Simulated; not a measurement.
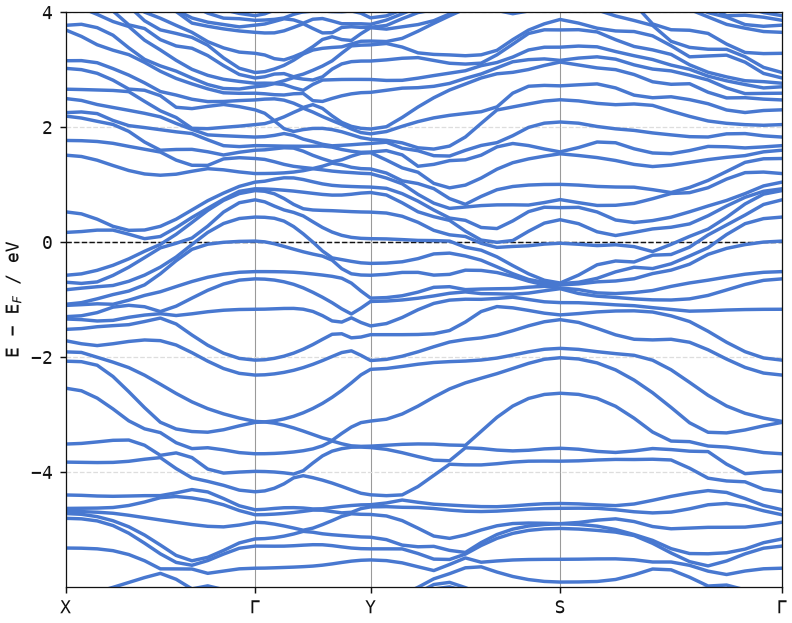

Band structure. Energies are counted from the Fermi level.

The input:

```
crystal:
  lattice:
    - [3.261941766, 0.0, 0.0]
    - [0.0, 5.3517320555, 0.0]
    - [0.0, 0.0, 24.6079796425]
  atoms:
    - { symbol: "N", position: [0.5, 0.5147441896, 0.3195050208] }
    - { symbol: Hf, position: [0.0, 0.7200995823, 0.339254278] }
    - { symbol: Hf, position: [0.5, 0.2179294337, 0.3719700815] }
    - { symbol: "N", position: [0.0, -0.0029896083, 0.409321824] }
    - { symbol: Hf, position: [0.5, 0.7784950965, 0.4537317344] }
    - { symbol: Hf, position: [0.0, 0.2738297536, 0.4809219686] }
    - { symbol: "N", position: [0.5, 0.5007522646, 0.5204692738] }
    - { symbol: Hf, position: [0.0, 0.7313639824, 0.5617062416] }
    - { symbol: Hf, position: [0.5, 0.2303731679, 0.5908978058] }
    - { symbol: "N", position: [0.0, 0.0009908579, 0.6325225166] }
    - { symbol: Hf, position: [0.5, 0.7713020107, 0.6694122915] }
    - { symbol: Hf, position: [0.0, 0.2631092692, 0.6999121163] }
basis:
  ecutwfc: 420
kpoints:
  mp_grid: { grid: [11, 7, 1] }
  band_path:
    path: [[0.5, 0, 0], [0, 0, 0], [0, 0.5, 0], [0.5, 0.5, 0], [0, 0, 0]]
    npoints: 12
hamiltonian:
  xc: pbe
scf:
  occupations: { method: gaussian, width: 0.1 }
  n_extra_bands: 30
output:
  forces: true
  eigenvalues: true
  populations: true
  fatbands: true
  write_density: true
  write_potential: true
  elf: true
  volumetric_format: npy
efield:
  axis: 3
  dipole_correction: true
  ramp_width: 0.04
```

Command:
```bash
dft run input.yaml --threads 2 --pin off --max-ram 5120MiB --backend cpu --events-out ev --progress --plain --runs-dir out
```

> Is there a gap at the Fermi level?

A metal: bands cross the Fermi level along this path.

> On which lines of the path do bands cross the Fermi level?

Bands cross the Fermi level on every line of the path.

Spin-orbit coupling is left out, which matters for Hf.

Time and hardware: the PBE single point behind this (12 atoms in its input) needed 6.9 min (wall time) on 2 threads of Arm Neoverse V2, with a peak memory of 2.3 GiB. The host was shared with other jobs. The program was a development build.
